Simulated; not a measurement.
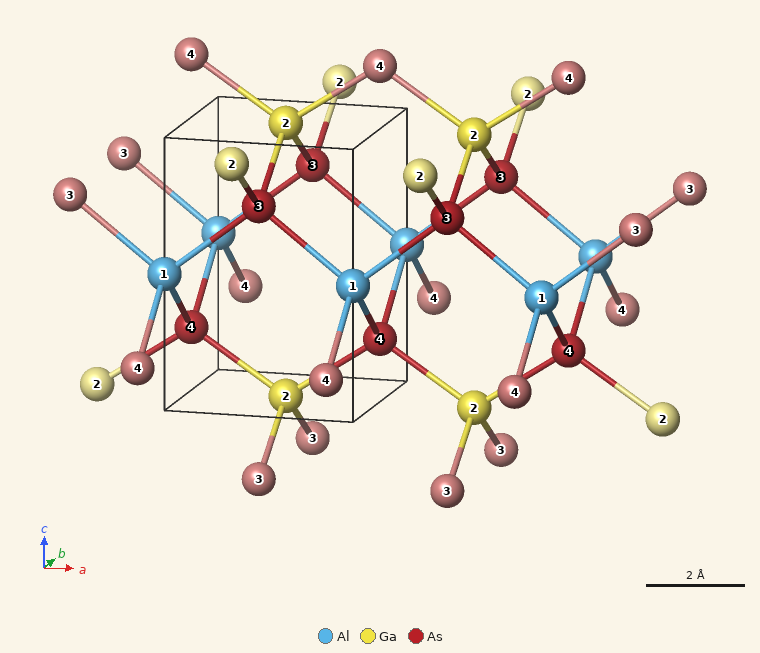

*The input geometry (ball-and-stick view of the cell of the calculation, repeated 2 × 1 × 1, seen slightly off an axis; neighbours outside the cell are drawn fainter; atoms are numbered from 1 in the order of the input).*

# Geometry relaxation, with input and output: AlGaAs2 (part 1 of 2)

System: AlGaAs2 (P-4m2, 4 atoms in the cell).
Method: DFT r2SCAN, scalar-relativistic, plane waves, PAW, no spin polarisation.

The structure was made by swapping elements on the sites of another compound; it need not be a known phase. It belongs to a series of runs on one base structure; here: In -> Al on all its sites, cell and atoms relaxed. Figures and captions count atoms from 1; the log counts them from 0 in places.

### Input
```yaml
crystal:
  lattice:
    - [4.0369665442, 0.0, 0.0]
    - [0.0, 4.0369665442, 0.0]
    - [0.0, 0.0, 5.7564443294]
  atoms:
    - { symbol: Al, position: [0.0, 0.0, 0.5] }
    - { symbol: Ga, position: [0.5, 0.5, 0.0] }
    - { symbol: As, position: [0.5, 0.0, 0.769887118] }
    - { symbol: As, position: [0.0, 0.5, 0.230112882] }
basis:
  ecutwfc: 500
kpoints:
  mp_grid: { grid: [6, 6, 4] }
hamiltonian:
  xc: r2scan
scf:
  occupations: { method: gaussian, width: 0.1 }
output:
  forces: true
  stress: true
  eigenvalues: true
relax:
  adjacent_minimum: "off"
  f_tol: 0.05
  max_steps: 60
  cell: { stress_tol: 0.5 }
```

Launch command:
```bash
dft run input.yaml --threads 1 --pin off --max-ram 2560MiB --backend cpu --events-out ev --progress --plain --runs-dir out
```

### Log
```
Engine: dft, x86_64-unknown-linux-gnu
Pseudopotentials: kind: paw
Pseudopotential: Al, paw, valence charge 3, recommended cutoff 500 eV (meta_gga), Al.paw
Pseudopotential: Ga, paw, valence charge 13, recommended cutoff 500 eV (meta_gga), Ga.paw
Pseudopotential: As, paw, valence charge 15, recommended cutoff 500 eV (meta_gga), As.paw
Functional definition: r2SCAN
  parameter k0 = 0.174
  parameter k1 = 0.065
  parameter a1 = 4.9479
  exchange = r2scan_x(k0 = k0, k1 = k1, a1 = a1)
  correlation = r2scan_c
Crystal: 4 atoms, lattice volume = 93.813 Å³
Basis set: ecut = 500 eV, 2405 PW (Γ), exchange–correlation on 120×120×180 points (64 copies of the dense FFT grid, shifted against one another)
Bands: 28, of which v1, the nominal top of the filled ones, is band 23 counted from 1 (22 counted from 0)
Symmetry: 8 space group operations
Space group: P-4m2 (ITA 115), of the structure as read, at distance tolerance 4.5e-5 Å
k-points: 30 of 144 (time reversal used)
Non-local potential: Al, projectors of the file, l = 0: 2, l = 1: 2, l = 2: 1
Non-local potential: Ga, projectors of the file, l = 0: 2, l = 1: 2, l = 2: 3, l = 3: 1
Non-local potential: As, projectors of the file, l = 0: 2, l = 1: 2, l = 2: 3, l = 3: 1
PAW form: soft (Blöchl's): semilocal exchange-correlation on the pseudo side does not see the compensation charge
PAW frozen core: Al, regenerated for the run's functional (the file was generated under x = pbe(κ = 0.804, μ = 0.2195149727645171), c = pbe(β = 0.06672455060314922))
PAW frozen core: Ga, regenerated for the run's functional (the file was generated under x = pbe(κ = 0.804, μ = 0.2195149727645171), c = pbe(β = 0.06672455060314922))
PAW frozen core: As, regenerated for the run's functional (the file was generated under x = pbe(κ = 0.804, μ = 0.2195149727645171), c = pbe(β = 0.06672455060314922))
PAW one-centre angular grid: Al, 302 points (default); XC on 160 Gauss nodes
PAW one-centre angular grid: Ga, 590 points (default); XC on 160 Gauss nodes
PAW one-centre angular grid: As, 590 points (default); XC on 160 Gauss nodes
Initial density: superposition of atomic densities (neutral atoms: chi_scale 0, normalization atom), corrected by the library's trained network
Initial wavefunctions: pseudopotential atomic-orbital guess
Functional: x = r2scan, c = r2scan; τ floored in thin density (d = 2e-4 eV/Å³)
SCF iter   1: F=—  HF=-14061.758034 eV  |F-HF|=—  |Δ(HF+E_count)|=         —  Δρ=6.11e-3  dr2=2.21e-2  dr2_τ=1.14e-2  ethr=1.77e-3  ⟨swp⟩=6.2  Hψ=3593  notcnv=0
preconditioner: auto → Resta (q_TF=auto, 2.423 Å⁻¹)  ε∞=3.2  [insulator: Δε(μ)=1.231 eV  Ē_g=13.252 eV  σ=0.100 eV  W_gap=1.00  n_scr=20 (ndim 8)  ℏωp=19.5 eV  f_vac=0.045  D(μ)=0.00/eV (n_scr^D=0)  ε∞_Penn≈3.2]
SCF iter   2: F=—  HF=-14061.783676 eV  |F-HF|=—  |Δ(HF+E_count)|=   2.56e-2  Δρ=1.99e-3  dr2=4.32e-3  dr2_τ=5.68e-5  ethr=4.81e-5  ⟨swp⟩=2.0  Hψ=1890  notcnv=0  defer=30
SCF iter   3: F=—  HF=-14061.783085 eV  |F-HF|=—  |Δ(HF+E_count)|=   5.91e-4  Δρ=1.52e-3  dr2=1.71e-3  dr2_τ=1.14e-5  ethr=9.39e-6  ⟨swp⟩=2.0  Hψ=1002  notcnv=0  defer=30
SCF iter   4: F=—  HF=-14061.783107 eV  |F-HF|=—  |Δ(HF+E_count)|=   2.27e-5  Δρ=3.66e-4  dr2=1.61e-4  dr2_τ=2.02e-6  ethr=3.71e-6  ⟨swp⟩=2.0  Hψ=1200  notcnv=0  defer=30
SCF iter   5: F=—  HF=-14061.783055 eV  |F-HF|=—  |Δ(HF+E_count)|=   5.24e-5  Δρ=1.24e-4  dr2=1.50e-5  dr2_τ=2.33e-7  ethr=3.51e-7  ⟨swp⟩=2.0  Hψ=1500  notcnv=0  defer=30
SCF iter   6: F=—  HF=-14061.783061 eV  |F-HF|=—  |Δ(HF+E_count)|=   6.33e-6  Δρ=3.61e-5  dr2=2.17e-6  dr2_τ=1.88e-8  ethr=3.25e-8  ⟨swp⟩=2.0  Hψ=989  notcnv=0  defer=30
SCF iter   7: F=—  HF=-14061.783062 eV  |F-HF|=—  |Δ(HF+E_count)|=   5.59e-7  Δρ=9.37e-6  dr2=1.37e-7  dr2_τ=6.79e-10  ethr=4.71e-9  ⟨swp⟩=2.0  Hψ=1050  notcnv=0  defer=30
SCF iter   8: F=-14061.783062 eV  HF=-14061.783062 eV  |F-HF|=2.55e-9  |Δ(HF+E_count)|=   4.67e-8  Δρ=2.13e-6  dr2=6.46e-9  dr2_τ=7.47e-11  ethr=2.17e-10  ⟨swp⟩=8.9  Hψ=3539  notcnv=0
SCF 1 converged in 8 iterations: F = -14061.783062 eV  dr2 = 6.46e-9
  greatest PAW one-centre occupation: 0.999 electrons in one spin orbital (limit 2), on the As atom at site 3 (counted from 0), in its partial waves of l = 2
relax step   1: F+E_penalty+E_count = -14061.78306203 eV  Δ(F+E_penalty+E_count) = +0.000e0 eV  max|allowed force component| = 1.488e0 eV/Å  Δτ_max = 0.0000 Å  P = -1.511 GPa  Ω = 93.813 Å³  (8 SCF iters, dr2 threshold 1.00e-7 eV, accepted)
Crystal: 4 atoms, lattice volume = 90.128 Å³
Basis set: ecut = 500 eV, 2301 PW (Γ), exchange–correlation on 120×120×180 points (64 copies of the dense FFT grid, shifted against one another)
Initial density: handed on by an earlier stage of this run
Initial wavefunctions: those handed on with the density
iter 1 solved again at ethr=9.22e-5 eV; its pass at ethr=3.10e-3 eV (dr2=4.24e-2 eV) is discarded
SCF iter   1: F=—  HF=-14061.918668 eV  |F-HF|=—  |Δ(HF+E_count)|=         —  Δρ=7.66e-3  dr2=4.27e-2  dr2_τ=8.44e-2  ethr=9.22e-5  ⟨swp⟩=1.0  Hψ=4401  notcnv=0
preconditioner: auto → Resta (q_TF=auto, 2.439 Å⁻¹)  ε∞=3.3  [insulator: Δε(μ)=1.433 eV  Ē_g=13.268 eV  σ=0.100 eV  W_gap=1.00  n_scr=20 (ndim 8)  ℏωp=19.9 eV  f_vac=0.027  D(μ)=0.00/eV (n_scr^D=0)  ε∞_Penn≈3.3]
SCF iter   2: F=—  HF=-14061.956363 eV  |F-HF|=—  |Δ(HF+E_count)|=   3.77e-2  Δρ=4.65e-3  dr2=1.31e-2  dr2_τ=1.23e-4  ethr=9.22e-5  ⟨swp⟩=2.1  Hψ=1235  notcnv=0
SCF iter   3: F=—  HF=-14061.958237 eV  |F-HF|=—  |Δ(HF+E_count)|=   1.87e-3  Δρ=7.55e-4  dr2=6.02e-4  dr2_τ=1.93e-5  ethr=2.85e-5  ⟨swp⟩=2.0  Hψ=1056  notcnv=0
SCF iter   4: F=—  HF=-14061.958277 eV  |F-HF|=—  |Δ(HF+E_count)|=   3.95e-5  Δρ=3.69e-4  dr2=9.00e-5  dr2_τ=1.03e-6  ethr=1.31e-6  ⟨swp⟩=2.0  Hψ=1530  notcnv=0
SCF iter   5: F=—  HF=-14061.958264 eV  |F-HF|=—  |Δ(HF+E_count)|=   1.29e-5  Δρ=1.53e-4  dr2=2.73e-5  dr2_τ=2.54e-7  ethr=1.96e-7  ⟨swp⟩=2.0  Hψ=1530  notcnv=0
SCF iter   6: F=—  HF=-14061.958268 eV  |F-HF|=—  |Δ(HF+E_count)|=   4.00e-6  Δρ=5.89e-5  dr2=3.39e-6  dr2_τ=2.53e-8  ethr=5.93e-8  ⟨swp⟩=2.0  Hψ=1230  notcnv=0
SCF iter   7: F=-14061.958268 eV  HF=-14061.958268 eV  |F-HF|=1.78e-7  |Δ(HF+E_count)|=   1.58e-7  Δρ=1.79e-5  dr2=2.42e-7  dr2_τ=3.15e-9  ethr=8.70e-10  ⟨swp⟩=3.7  Hψ=3684  notcnv=0
SCF 2 converged in 7 iterations: F = -14061.958268 eV  dr2 = 2.42e-7
relax step   2: F+E_penalty+E_count = -14061.95826796 eV  Δ(F+E_penalty+E_count) = -1.752e-1 eV  max|allowed force component| = 4.384e-1 eV/Å  Δτ_max = 0.1511 Å  P = +1.061 GPa  Ω = 90.128 Å³  energy of the carried Pulay correction = +5.562e-4 eV  (7 SCF iters, dr2 threshold 4.00e-7 eV, accepted)
Crystal: 4 atoms, lattice volume = 91.428 Å³
Basis set: ecut = 500 eV, 2341 PW (Γ), exchange–correlation on 120×120×180 points (64 copies of the dense FFT grid, shifted against one another)
iter 1 solved again at ethr=5.02e-6 eV; its pass at ethr=3.10e-3 eV (dr2=2.31e-3 eV) is discarded
SCF iter   1: F=—  HF=-14061.968954 eV  |F-HF|=—  |Δ(HF+E_count)|=         —  Δρ=1.80e-3  dr2=2.35e-3  dr2_τ=4.94e-3  ethr=5.02e-6  ⟨swp⟩=2.0  Hψ=4426  notcnv=0
preconditioner: auto → Resta (q_TF=auto, 2.433 Å⁻¹)  ε∞=3.2  [insulator: Δε(μ)=1.481 eV  Ē_g=13.253 eV  σ=0.100 eV  W_gap=1.00  n_scr=20 (ndim 8)  ℏωp=19.8 eV  f_vac=0.038  D(μ)=0.00/eV (n_scr^D=0)  ε∞_Penn≈3.2]
SCF iter   2: F=—  HF=-14061.975398 eV  |F-HF|=—  |Δ(HF+E_count)|=   6.44e-3  Δρ=1.14e-3  dr2=9.06e-4  dr2_τ=7.67e-6  ethr=5.02e-6  ⟨swp⟩=2.0  Hψ=1083  notcnv=0
SCF iter   3: F=—  HF=-14061.975497 eV  |F-HF|=—  |Δ(HF+E_count)|=   9.83e-5  Δρ=1.49e-4  dr2=4.11e-5  dr2_τ=9.62e-7  ethr=1.97e-6  ⟨swp⟩=2.0  Hψ=1065  notcnv=0
SCF iter   4: F=—  HF=-14061.975488 eV  |F-HF|=—  |Δ(HF+E_count)|=   8.86e-6  Δρ=9.11e-5  dr2=5.22e-6  dr2_τ=6.13e-8  ethr=8.93e-8  ⟨swp⟩=2.0  Hψ=1230  notcnv=0
SCF iter   5: F=—  HF=-14061.975488 eV  |F-HF|=—  |Δ(HF+E_count)|=   2.41e-7  Δρ=3.42e-5  dr2=1.17e-6  dr2_τ=1.93e-8  ethr=1.13e-8  ⟨swp⟩=2.0  Hψ=1175  notcnv=0
SCF iter   6: F=-14061.975488 eV  HF=-14061.975488 eV  |F-HF|=6.86e-8  |Δ(HF+E_count)|=   4.40e-8  Δρ=1.38e-5  dr2=2.39e-7  dr2_τ=1.41e-9  ethr=8.70e-10  ⟨swp⟩=5.4  Hψ=3401  notcnv=0
SCF 3 converged in 6 iterations: F = -14061.975488 eV  dr2 = 2.39e-7
  greatest PAW one-centre occupation: 0.999 electrons in one spin orbital (limit 2), on the As atom at site 2 (counted from 0), in its partial waves of l = 2
relax step   3: F+E_penalty+E_count = -14061.97548816 eV  Δ(F+E_penalty+E_count) = -1.722e-2 eV  max|allowed force component| = 3.004e-2 eV/Å  Δτ_max = 0.0348 Å  P = -0.102 GPa  Ω = 91.428 Å³  energy of the carried Pulay correction = +3.575e-4 eV  (6 SCF iters, dr2 threshold 4.00e-7 eV, accepted)
Initial wavefunctions: pseudopotential atomic-orbital guess (no wavefunctions were taken with the density)
iter 1 solved again at ethr=1.40e-7 eV; its pass at ethr=3.10e-3 eV (dr2=6.43e-5 eV) is discarded
SCF iter   1: F=—  HF=-14061.975153 eV  |F-HF|=—  |Δ(HF+E_count)|=         —  Δρ=3.00e-5  dr2=4.89e-7  dr2_τ=1.38e-7  ethr=1.40e-7  ⟨swp⟩=2.8  Hψ=5534  notcnv=0
preconditioner: auto → Resta (q_TF=auto, 2.433 Å⁻¹)  ε∞=3.2  [insulator: Δε(μ)=1.474 eV  Ē_g=13.251 eV  σ=0.100 eV  W_gap=1.00  n_scr=20 (ndim 8)  ℏωp=19.8 eV  f_vac=0.036  D(μ)=0.00/eV (n_scr^D=0)  ε∞_Penn≈3.2]
SCF iter   2: F=—  HF=-14061.975151 eV  |F-HF|=—  |Δ(HF+E_count)|=   2.56e-6  Δρ=1.57e-5  dr2=1.62e-7  dr2_τ=4.40e-9  ethr=1.06e-9  ⟨swp⟩=2.0  Hψ=1205  notcnv=0
SCF iter   3: F=—  HF=-14061.975151 eV  |F-HF|=—  |Δ(HF+E_count)|=   9.27e-8  Δρ=4.74e-6  dr2=1.37e-8  dr2_τ=2.61e-10  ethr=3.51e-10  ⟨swp⟩=2.0  Hψ=1230  notcnv=0
SCF iter   4: F=-14061.975151 eV  HF=-14061.975151 eV  |F-HF|=6.73e-10  |Δ(HF+E_count)|=   6.58e-9  Δρ=1.55e-6  dr2=3.31e-9  dr2_τ=2.41e-11  ethr=8.70e-12  ⟨swp⟩=5.1  Hψ=3421  notcnv=0
SCF 4 converged in 4 iterations: F = -14061.975151 eV  dr2 = 3.31e-9
relax step   4: F+E_penalty+E_count = -14061.97515078 eV  Δ(F+E_penalty+E_count) = +3.374e-4 eV  max|allowed force component| = 2.998e-2 eV/Å  Δτ_max = 0.0000 Å  P = -0.105 GPa  Ω = 91.428 Å³  stress off target by 2.09e-1 GPa  SCF on the basis re-selected at this cell (its energy is not comparable with the rows above)  (4 SCF iters)
```

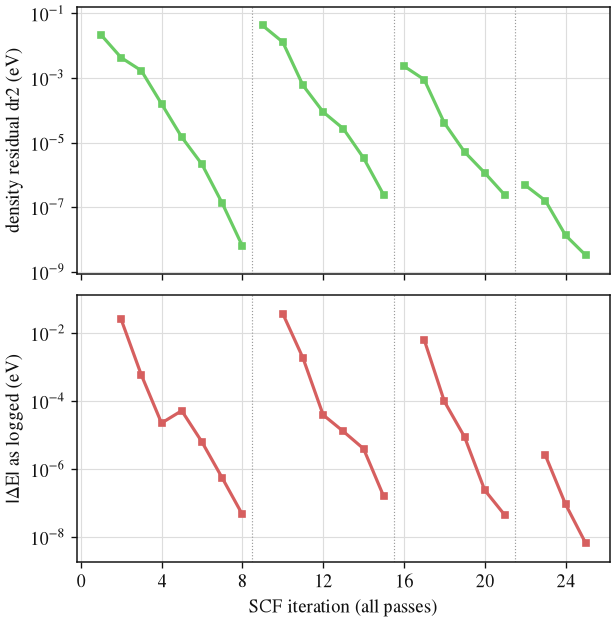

*Convergence of the self-consistent field: density residual dr2 and size of the energy change against the SCF iteration. The dotted lines part the SCF passes of the relaxation: geometry steps, rejected trials and re-solves on a re-selected basis.*

The passes take 8, 7, 6 and 4 iterations.

Timing: the r2SCAN cell relaxation behind this (4 atoms in its input) took 62 s (wall time) on one thread of Intel Xeon Platinum 8488C (Sapphire Rapids), with a peak memory of 0.58 GiB. The host was shared, so the time is rough. The program was a development build.
